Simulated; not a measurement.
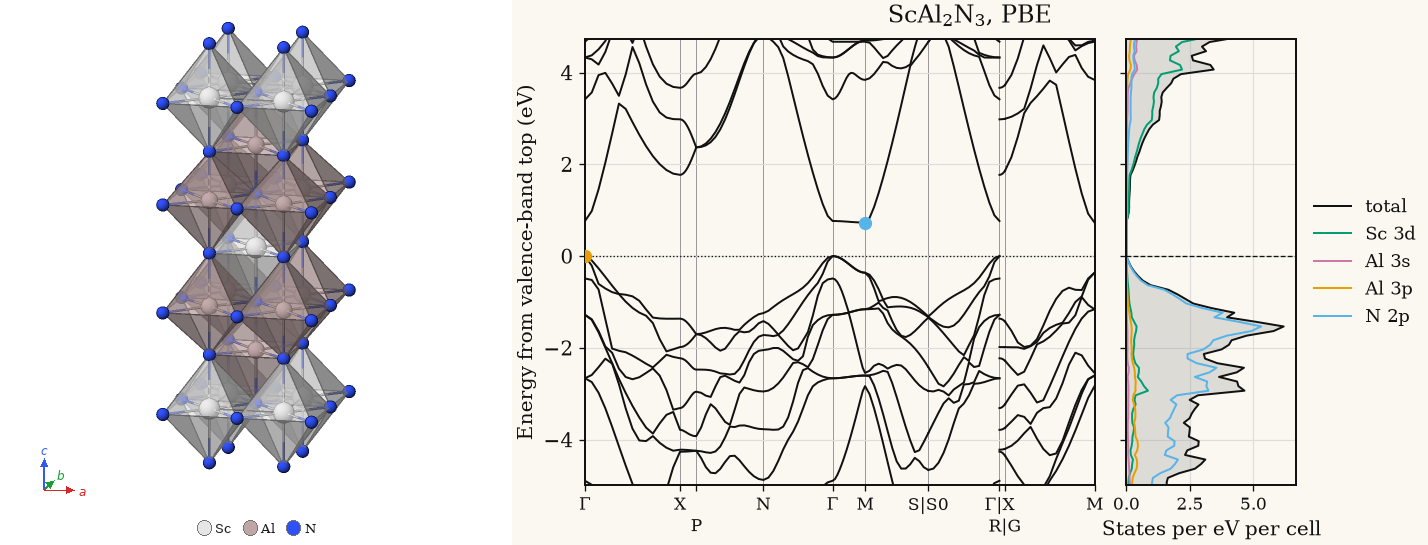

Write a caption that states what the plot shows.

Band structure and density of states of ScAl2N3, space group I4/mmm, 6 atoms in the cell, beside the structure. Computed with an electronic-structure code: DFT PBE, scalar-relativistic, plane waves, PAW, no spin polarisation, 12×12×12 k mesh, 420 eV cutoff, Gaussian smearing of 0.02 eV. Energies are counted from the top of the valence band. The partial curves are projected on Löwdin-orthogonalised atomic shells.

The bands leave a gap. The gap along this path is 0.73 eV, from the valence-band top at Γ to the conduction-band bottom at M; the smallest direct gap, at Γ, is only slightly larger at 0.77 eV. Two bands meet at the valence-band top at Γ: it is doubly degenerate (spin aside). The direct gaps are 1.09 eV at M, 3.13 eV at X and 0.77 eV at Γ. By projected weight, the top eV of the valence band is N 2p almost alone.

The structure is an invented one, so it need not be a known or stable phase.

Timing: the PBE single point behind this (6 atoms in its input) took 72 s of wall time on one thread of Intel Xeon 6975P-C (Granite Rapids), with a peak memory of 0.73 GiB. The host was shared, so the time is rough. The program was a development build.
